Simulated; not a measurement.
**Run report: CH5AlSSi, single-point calculation**

System: CH5AlSSi.
Method: RKS r2SCAN-rvv10/def2-TZVPP.

The geometry comes from this level: PBE0-D4/def2-TZVP.

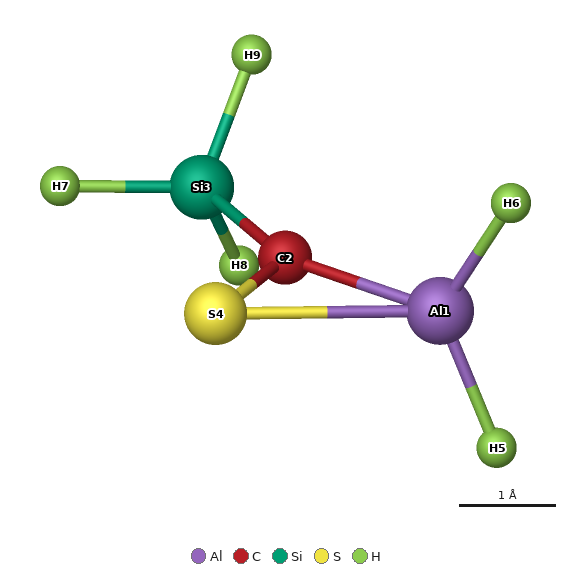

Figure 1. The structure as given in the input (ball-and-stick view, seen at a tilt; atoms are numbered from 1 in the order of the input). Sticks mark near contacts. Bond lengths as drawn: Al–C 1.98 Å, Al–H 1.58 Å, Al–S 2.37 Å, C–S 1.64 Å, C–Si 1.86 Å and H–Si 1.49 Å.

**Input file**
```yaml
crystal:
  periodic: [false, false, false]
  atoms:
    - {symbol: Al, position_ang: [-0.958123, 1.426135, -1.068305]}
    - {symbol: C, position_ang: [0.232495, 0.115968, -0.187705]}
    - {symbol: Si, position_ang: [0.580734, -1.260251, 1.020160]}
    - {symbol: S, position_ang: [1.325030, 0.813260, -1.196474]}
    - {symbol: H, position_ang: [-1.807931, 0.899025, -2.293652]}
    - {symbol: H, position_ang: [-1.187286, 2.795448, -0.310683]}
    - {symbol: H, position_ang: [2.001943, -1.691944, 0.989584]}
    - {symbol: H, position_ang: [-0.315754, -2.389171, 0.660841]}
    - {symbol: H, position_ang: [0.217392, -0.754771, 2.369135]}
basis:
  gaussian: {orbitals: def2-TZVPP}
hamiltonian: {xc: {name: r2SCAN}, dispersion: rvv10}
```

Machine: 2 threads of Arm Neoverse V1, 23 GiB of memory available, shared host.

Launch command:
```bash
dft run in.yaml --threads 2 --pin off --events-out ev --progress --plain --max-ram 4352MiB
```

**The program's output**
```
Functional definition: r2SCAN+rVV10
  name "r2SCAN+rVV10"
  cite "Furness, Kaplan, Ning, Perdew & Sun, J. Phys. Chem. Lett. 11, 8208 (2020) doi:10.1021/acs.jpclett.0c02405"
  cite "Furness, Kaplan, Ning, Perdew & Sun, J. Phys. Chem. Lett. 11, 9248 (2020) doi:10.1021/acs.jpclett.0c03077"
  cite "Vydrov & Van Voorhis, J. Chem. Phys. 133, 244103 (2010) doi:10.1063/1.3521275"
  cite "Sabatini, Gorni & de Gironcoli, Phys. Rev. B 87, 041108(R) (2013) doi:10.1103/PhysRevB.87.041108"
  cite "Ning et al., Phys. Rev. B 106, 075422 (2022) doi:10.1103/PhysRevB.106.075422"
  parent "r2scan"
  parameter k0 = 0.174
  parameter k1 = 0.065
  parameter a1 = 4.9479
  exchange = r2scan_x(k0 = k0, k1 = k1, a1 = a1)
  correlation = r2scan_c + rvv10(11.95, 0.0093)
1316 factors; their error is unknown
mean field evaluation 1: about -26414.4052 eV, gradient 5.9e1 eV
mean field evaluation 2: about -26384.0771 eV, gradient 1.1e2 eV
mean field evaluation 4: about -26423.3640 eV, gradient 3.9e0 eV
mean field evaluation 8: about -26423.3723 eV, gradient 2.5e-1 eV
mean field evaluation 16: about -26423.3723 eV, gradient 5.7e-5 eV
mean field -26423.37234345 eV, -971.0410232167 hartree, gradient 5.7e-5 eV, S^2 0.000000; 0 other end points of the search recorded, 0 dependent functions left out
reference -26423.37235885 eV, -971.0410237826 hartree; 27, 27 occupied and 200, 200 virtual orbitals, 1316 factors
Total energy: -26423.37235885 eV, -971.0410237826 hartree
```

**Summary**

| quantity | value |
| --- | --- |
| outcome | converged |
| total energy | −26423.3724 eV |
| SCF solution under orbital rotations | stable |
| wall time | 9 s (CPU time 17 s) |
| peak memory | 0.42 GiB |
